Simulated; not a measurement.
# H₂HfI₂O₂: one molecule under many settings

How do the results and run time of H₂HfI₂O₂ respond when the settings are drawn wide?

The runs use an electronic-structure code, Gaussian basis; the settings change from run to run.

## (1) The relaxed structure

An earlier PBE0-D4 in a triple-zeta def2 set relaxation fixed the geometry. Hf, I take a core potential in def2 sets; no spin-orbit term is included.

SMILES `[OH][Hf]([OH])([I])[I]`, 7 atoms, charge 0, spin multiplicity 1.

Atoms are counted from 1 here; the program's logs count them from 0.

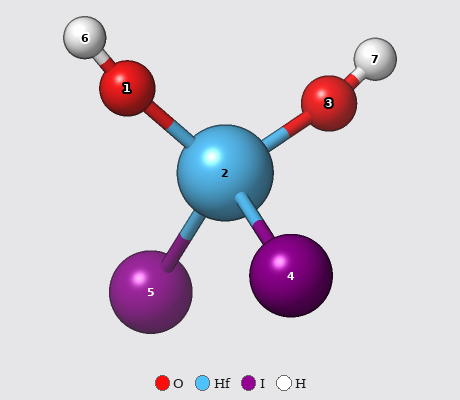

The structure; oxygen red, hafnium blue, iodine purple, hydrogen white; atoms are numbered from 1 in the order of the file.

## (2) wB97X/def2-TZVP

in.yaml reads:

```yaml
crystal:
  periodic: [false, false, false]
  atoms:
    - {symbol: O, position_ang: [0.635556, 0.702471, 1.425016]}
    - {symbol: Hf, position_ang: [-0.198334, -0.295772, 0.053939]}
    - {symbol: O, position_ang: [0.149357, 0.467976, -1.639478]}
    - {symbol: I, position_ang: [0.793295, -2.837809, 0.091208]}
    - {symbol: I, position_ang: [-2.893509, -0.294010, 0.481340]}
    - {symbol: H, position_ang: [1.106317, 1.297093, 2.000771]}
    - {symbol: H, position_ang: [0.407307, 0.960051, -2.412797]}
basis:
  gaussian: {orbitals: def2-TZVP}
hamiltonian: {xc: {name: wB97X}}
output: {forces: true}
```

Run with:

```bash
> dft run in.yaml --threads 4 --pin off --events-out ev --progress --plain --max-ram 11315MiB
```

Standard output, cut to the lines that bear on the results:

```text
Functional definition: wB97X
  name "wB97X"
  cite "Chai & Head-Gordon, J. Chem. Phys. 128, 084106 (2008) doi:10.1063/1.2834918"
  cite "Becke, J. Chem. Phys. 107, 8554 (1997) doi:10.1063/1.475007"
[...]
  # The coefficients of nought are those of the uniform gas.
[...]
      + exact_x_lr(omega)
[...]
      + integral(e_c_pw_opposite_spin*poly(b97_u_opposite, 1, cos1, cos2, cos3, cos4))
1526 factors; their error is unknown
319 factors; integrals over basis functions are off by at most 3.9e-5 eV
[...]
mean field -21647.19767967 eV, -795.5198417305 hartree, gradient 2.7e-5 eV, S^2 0.000000; 0 other end points of the search recorded, 0 dependent functions left out
[...]
reference -21647.19764477 eV, -795.5198404476 hartree; 40, 40 occupied and 174, 174 virtual orbitals, 1526 factors
Total energy: -21647.19764477 eV, -795.5198404476 hartree
Atom 0 at     0.635556     0.702471     1.425016 Å, force     0.135337     0.171783     0.161281 eV/Å
Atom 1 at    -0.198334    -0.295772     0.053939 Å, force    -0.111369    -0.166073     0.030150 eV/Å
Atom 2 at     0.149357     0.467976    -1.639478 Å, force     0.075661     0.142867    -0.218405 eV/Å
Atom 3 at     0.793295    -2.837809     0.091208 Å, force     0.046957    -0.090578    -0.000544 eV/Å
Atom 4 at    -2.893509    -0.294010     0.481340 Å, force    -0.100338     0.011023     0.015087 eV/Å
Atom 5 at     1.106317     1.297093     2.000771 Å, force    -0.026342    -0.036063    -0.015396 eV/Å
Atom 6 at     0.407307     0.960051    -2.412797 Å, force    -0.019906    -0.032959     0.027826 eV/Å
Dipole moment:     0.466281     0.695317    -0.126699 e Å
```

Wall time 10 s (4 threads of Arm Neoverse V2, shared host); peak memory 0.89 GiB.

Largest force 0.272 eV/Å, dipole 4.07 D.

## (3) PBEsol/def2-mTZVPP

Options: a grid of angular degree 23.

Changes to in.yaml since step 2:

```diff
@@ -11,4 +11,4 @@
 basis:
-  gaussian: {orbitals: def2-TZVP}
-hamiltonian: {xc: {name: wB97X}}
+  gaussian: {orbitals: def2-mTZVPP, final_grid: {core_spheres: 8, valence_spheres: 7, degree: 23}}
+hamiltonian: {xc: {name: PBEsol}}
 output: {forces: true}
```

Launched as before.

Standard output, cut to the lines that bear on the results:

```text
Functional definition: PBEsol
  name "PBEsol"
  cite "Perdew et al., Phys. Rev. Lett. 100, 136406 (2008) doi:10.1103/PhysRevLett.100.136406"
  cite "Perdew, Burke & Ernzerhof, Phys. Rev. Lett. 77, 3865 (1996) doi:10.1103/PhysRevLett.77.3865"
  parent pbesol
[...]
1372 factors; their error is unknown
[...]
mean field -21603.59865655 eV, -793.9176071830 hartree, gradient 3.0e-5 eV, S^2 0.000000; 0 other end points of the search recorded, 0 dependent functions left out
[...]
reference -21603.59869220 eV, -793.9176084931 hartree; 40, 40 occupied and 126, 126 virtual orbitals, 1372 factors
Total energy: -21603.59869220 eV, -793.9176084931 hartree
Atom 0 at     0.635556     0.702471     1.425016 Å, force    -0.233047    -0.313613    -0.160876 eV/Å
Atom 1 at    -0.198334    -0.295772     0.053939 Å, force    -0.149249    -0.222565     0.040723 eV/Å
Atom 2 at     0.149357     0.467976    -1.639478 Å, force    -0.165979    -0.281428     0.268441 eV/Å
Atom 3 at     0.793295    -2.837809     0.091208 Å, force     0.014056    -0.024987    -0.000331 eV/Å
Atom 4 at    -2.893509    -0.294010     0.481340 Å, force    -0.028100     0.004079     0.004158 eV/Å
Atom 5 at     1.106317     1.297093     2.000771 Å, force     0.352058     0.453425     0.373788 eV/Å
Atom 6 at     0.407307     0.960051    -2.412797 Å, force     0.210260     0.385089    -0.525901 eV/Å
Dipole moment:     0.442418     0.659736    -0.120225 e Å
```

It took 1.3 s on 4 threads of Arm Neoverse V2, shared host.

Largest force 0.685 eV/Å, dipole 3.86 D.

## (4) PBEsol/def2-mTZVP

This run has a point charge of 1.00 e beside it.

Changes to in.yaml since step 3:

```diff
@@ -11,4 +11,3 @@
 basis:
-  gaussian: {orbitals: def2-mTZVPP, final_grid: {core_spheres: 8, valence_spheres: 7, degree: 23}}
+  gaussian: {orbitals: def2-mTZVP, point_charges: [{charge: 1.00, position_ang: [5.309, -0.902, -0.543]}]}
 hamiltonian: {xc: {name: PBEsol}}
-output: {forces: true}
```

Launched as before.

Standard output:

```text
Functional definition: PBEsol
  name "PBEsol"
  cite "Perdew et al., Phys. Rev. Lett. 100, 136406 (2008) doi:10.1103/PhysRevLett.100.136406"
  cite "Perdew, Burke & Ernzerhof, Phys. Rev. Lett. 77, 3865 (1996) doi:10.1103/PhysRevLett.77.3865"
  parent pbesol
  exchange = pbesol_x
  correlation = pbesol_c
1346 factors; their error is unknown
mean field evaluation 1: about -21588.8783 eV, gradient 9.4e1 eV
mean field evaluation 2: about -21394.8899 eV, gradient 2.7e2 eV
mean field evaluation 4: about -21594.5697 eV, gradient 5.4e1 eV
mean field evaluation 8: about -21603.4762 eV, gradient 3.9e-1 eV
mean field evaluation 16: about -21603.4580 eV, gradient 5.4e-4 eV
mean field -21603.45801382 eV, -793.9124386582 hartree, gradient 3.2e-5 eV, S^2 0.000000; 0 other end points of the search recorded, 0 dependent functions left out
reference -21603.45805602 eV, -793.9124402091 hartree; 40, 40 occupied and 122, 122 virtual orbitals, 1346 factors
Total energy: -21603.45805602 eV, -793.9124402091 hartree
```

Run time: 1.8 s. Hardware: 4 threads of Arm Neoverse V2, shared host.

## (5) B97M-V/def2-TZVP

Options: atoms shaken by 0.08 Å.

in.yaml reads:

```yaml
crystal:
  periodic: [false, false, false]
  atoms:
    - {symbol: O, position_ang: [0.544973, 0.552584, 1.363725]}
    - {symbol: Hf, position_ang: [-0.184887, -0.237566, 0.148175]}
    - {symbol: O, position_ang: [0.140191, 0.432205, -1.607918]}
    - {symbol: I, position_ang: [0.796944, -2.801829, -0.021685]}
    - {symbol: I, position_ang: [-3.005970, -0.409357, 0.424782]}
    - {symbol: H, position_ang: [1.030261, 1.181438, 1.955954]}
    - {symbol: H, position_ang: [0.221915, 0.905641, -2.442574]}
basis:
  gaussian: {orbitals: def2-TZVP}
hamiltonian: {xc: {name: B97M-V}}
```

Launched as before.

Standard output, cut to the lines that bear on the results:

```text
Functional definition: B97M-V
  name "B97M-V"
  cite "Mardirossian & Head-Gordon, J. Chem. Phys. 142, 074111 (2015) doi:10.1063/1.4907719"
  cite "Becke, J. Chem. Phys. 107, 8554 (1997) doi:10.1063/1.475007"
  cite "Vydrov & Van Voorhis, J. Chem. Phys. 133, 244103 (2010) doi:10.1063/1.3521275"
  # Of w^i u^j: cxij and so on, Table III.
[...]
  gx(w, u) = cx00 + cx01*u + cx02*u^2 + (cx10 + cx11*u)*w
  gss(w, u) = css00 + css02*u^2 + css10*w + (css32*w^3 + css42*w^4)*u^2
  gos(w, u) = cos00 + cos01*u + cos03*u^3 + cos10*w + cos32*w^3*u^2
[...]
      + integral(e_c_pw_mod_opposite_spin*gos(b97_w_opposite, b97_u_opposite)) + vv10(b, c)
1469 factors; their error is unknown
[...]
mean field -21641.31973705 eV, -795.3038313233 hartree, gradient 3.9e-5 eV, S^2 0.000000; 0 other end points of the search recorded, 0 dependent functions left out
reference -21641.31979888 eV, -795.3038335954 hartree; 40, 40 occupied and 174, 174 virtual orbitals, 1469 factors
Total energy: -21641.31979888 eV, -795.3038335954 hartree
```

Wall time 10 s (4 threads of Arm Neoverse V2, shared host); peak memory 0.44 GiB.

## (6) B2PLYP/def2-mTZVPP

in.yaml reads:

```yaml
crystal:
  periodic: [false, false, false]
  atoms:
    - {symbol: O, position_ang: [0.635556, 0.702471, 1.425016]}
    - {symbol: Hf, position_ang: [-0.198334, -0.295772, 0.053939]}
    - {symbol: O, position_ang: [0.149357, 0.467976, -1.639478]}
    - {symbol: I, position_ang: [0.793295, -2.837809, 0.091208]}
    - {symbol: I, position_ang: [-2.893509, -0.294010, 0.481340]}
    - {symbol: H, position_ang: [1.106317, 1.297093, 2.000771]}
    - {symbol: H, position_ang: [0.407307, 0.960051, -2.412797]}
basis:
  gaussian: {orbitals: def2-mTZVPP}
hamiltonian: {xc: {name: B2PLYP}}
output: {forces: true}
```

Same command.

Standard output, cut to the lines that bear on the results:

```text
Functional definition: B2PLYP
  name "B2PLYP"
  cite "Grimme, J. Chem. Phys. 124, 034108 (2006) doi:10.1063/1.2148954"
  cite "Becke, Phys. Rev. A 38, 3098 (1988) doi:10.1103/PhysRevA.38.3098"
  cite "Lee, Yang & Parr, Phys. Rev. B 37, 785 (1988) doi:10.1103/PhysRevB.37.785"
[...]
1603 factors; integrals over basis functions are off by at most 3.5e-4 eV
[...]
mean field -21609.57643617 eV, -794.1372865323 hartree, gradient 1.4e-6 eV, S^2 0.000000; 0 other end points of the search recorded, 0 dependent functions left out
10 core orbitals not correlated: weight in the atoms' cores, before any rotation towards them, 1.000 or more for the frozen orbitals, at most 0.000 for the correlated occupied ones
reference -21609.57660033 eV, -794.1372925652 hartree; 30, 30 occupied and 126, 126 virtual orbitals, 1603 factors
second order -32.95554484 eV of doubles, -0.00000000 eV of singles
[...]
Total energy: -21618.47459744 eV, -794.4642879276 hartree
Atom 0 at     0.635556     0.702471     1.425016 Å, force     0.168010     0.188806     0.355688 eV/Å
Atom 1 at    -0.198334    -0.295772     0.053939 Å, force    -0.159340    -0.237608     0.043404 eV/Å
Atom 2 at     0.149357     0.467976    -1.639478 Å, force     0.045515     0.129579    -0.414376 eV/Å
Atom 3 at     0.793295    -2.837809     0.091208 Å, force     0.152108    -0.369457     0.004119 eV/Å
Atom 4 at    -2.893509    -0.294010     0.481340 Å, force    -0.394684     0.007784     0.062017 eV/Å
Atom 5 at     1.106317     1.297093     2.000771 Å, force     0.113529     0.149772     0.097206 eV/Å
Atom 6 at     0.407307     0.960051    -2.412797 Å, force     0.074862     0.131124    -0.148058 eV/Å
Dipole moment:     0.452991     0.675500    -0.123100 e Å
```

It took 12 s on 4 threads of Arm Neoverse V2, shared host; peak memory 0.64 GiB.

Largest force 0.437 eV/Å, dipole 3.95 D.

## (7) rPW86-PBE/def2-SVPD

Set apart from the defaults: rVV10 dispersion.

Changes to in.yaml since step 6:

```diff
@@ -11,4 +11,4 @@
 basis:
-  gaussian: {orbitals: def2-mTZVPP}
-hamiltonian: {xc: {name: B2PLYP}}
+  gaussian: {orbitals: def2-SVPD}
+hamiltonian: {xc: {name: rPW86-PBE}, dispersion: rvv10}
 output: {forces: true}
```

The command is unchanged.

Standard output, cut to the lines that bear on the results:

```text
Functional definition: rPW86-PBE+rVV10
  name "rPW86-PBE+rVV10"
  cite "Murray, Lee & Langreth, J. Chem. Theory Comput. 5, 2754 (2009) doi:10.1021/ct900365q"
  cite "Perdew, Burke & Ernzerhof, Phys. Rev. Lett. 77, 3865 (1996) doi:10.1103/PhysRevLett.77.3865"
  cite "Vydrov & Van Voorhis, J. Chem. Phys. 133, 244103 (2010) doi:10.1063/1.3521275"
  cite "Sabatini, Gorni & de Gironcoli, Phys. Rev. B 87, 041108(R) (2013) doi:10.1103/PhysRevB.87.041108"
  parent "pbe"
[...]
1580 factors; their error is unknown
[...]
mean field -21656.11860421 eV, -795.8476796602 hartree, gradient 2.0e-5 eV, S^2 0.000000; 0 other end points of the search recorded, 0 dependent functions left out
[...]
reference -21656.11876500 eV, -795.8476855693 hartree; 40, 40 occupied and 127, 127 virtual orbitals, 1580 factors
Total energy: -21656.11876500 eV, -795.8476855693 hartree
Atom 0 at     0.635556     0.702471     1.425016 Å, force     0.165787     0.181317     0.383760 eV/Å
Atom 1 at    -0.198334    -0.295772     0.053939 Å, force    -0.492675    -0.734699     0.134211 eV/Å
Atom 2 at     0.149357     0.467976    -1.639478 Å, force     0.034929     0.117994    -0.438984 eV/Å
Atom 3 at     0.793295    -2.837809     0.091208 Å, force     0.127696    -0.327100     0.004753 eV/Å
Atom 4 at    -2.893509    -0.294010     0.481340 Å, force    -0.346869     0.000312     0.055006 eV/Å
Atom 5 at     1.106317     1.297093     2.000771 Å, force     0.335084     0.419391     0.433376 eV/Å
Atom 6 at     0.407307     0.960051    -2.412797 Å, force     0.176049     0.342785    -0.572121 eV/Å
Dipole moment:     0.419323     0.625301    -0.113933 e Å
```

Run time: 11 s. Hardware: 4 threads of Arm Neoverse V2, shared host; peak memory 0.37 GiB.

Largest force 0.895 eV/Å, dipole 3.66 D.

## (8) r2SCAN0/def2-SVPD

Options: charge -1, multiplicity 2.

Changes to in.yaml since step 7:

```diff
@@ -12,3 +12,4 @@
   gaussian: {orbitals: def2-SVPD}
-hamiltonian: {xc: {name: rPW86-PBE}, dispersion: rvv10}
-output: {forces: true}
+total_charge: -1
+magnetization: {spin_polarized: true, initial_magnetization: 1}
+hamiltonian: {xc: {name: r2SCAN0}}
```

The command is unchanged.

Standard output, cut to the lines that bear on the results:

```text
Functional definition: r2SCAN0
  name "r2SCAN0"
  cite "Bursch, Neugebauer, Ehlert & Grimme, J. Chem. Phys. 156, 134105 (2022) doi:10.1063/5.0086040"
  cite "Furness, Kaplan, Ning, Perdew & Sun, J. Phys. Chem. Lett. 11, 8208 (2020) doi:10.1021/acs.jpclett.0c02405"
  cite "Furness, Kaplan, Ning, Perdew & Sun, J. Phys. Chem. Lett. 11, 9248 (2020) doi:10.1021/acs.jpclett.0c03077"
  parent r2scan
[...]
1804 factors; integrals over basis functions are off by at most 9.3e-4 eV
[...]
mean field -21641.68547369 eV, -795.3172718970 hartree, gradient 1.3e-5 eV, S^2 0.755754; 7 other end points of the search recorded, 0 dependent functions left out
reference -21641.68551638 eV, -795.3172734655 hartree; 41, 40 occupied and 126, 127 virtual orbitals, 1804 factors
Total energy: -21641.68551638 eV, -795.3172734655 hartree
```

Wall time 24 s (4 threads of Arm Neoverse V2, shared host); peak memory 0.96 GiB.

⟨S²⟩ 0.756.

## (9) The runs in one table

```csv
level,charge,multiplicity,geometry,functions,energy (eV),time
wB97X/def2-TZVP,0,1,relaxed,214,-21647.198,10 s
PBEsol/def2-mTZVPP,0,1,relaxed,166,-21603.599,1.3 s
PBEsol/def2-mTZVP,0,1,"relaxed, point charge",162,-21603.458,1.8 s
B97M-V/def2-TZVP,0,1,shaken,214,-21641.320,10 s
B2PLYP/def2-mTZVPP,0,1,relaxed,166,-21618.475,12 s
rPW86-PBE/def2-SVPD,0,1,relaxed,167,-21656.119,11 s
r2SCAN0/def2-SVPD,-1,2,relaxed,167,-21641.686,24 s
```

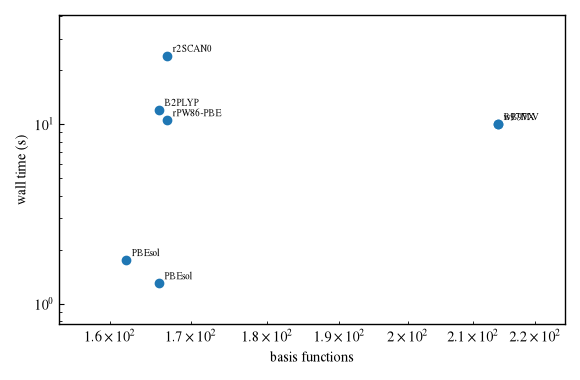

Wall time against the number of basis functions (shared host).

## (10) Outcome

```
                                         quantity                      value
                                             runs                          7
                                         quickest  PBEsol/def2-mTZVPP, 1.3 s
                                          slowest    r2SCAN0/def2-SVPD, 24 s
spread of total energies, same state and geometry                    52.5 eV
                  dipole, same state and geometry             3.66 to 4.07 D
```

What this shows: r2SCAN0/def2-SVPD took 18 times as long as PBEsol/def2-mTZVPP. The jobs differ in tasks and options as well as level. The totals spread over 53 eV; they can't be compared across methods or bases. At the PBE0-D4/def2-TZVP geometry and in the same state, the sound runs without point charges leave forces up to 0.89 eV/Å (rPW86-PBE/def2-SVPD). At that geometry and state the dipole changes by 11 % between the lowest and highest value.
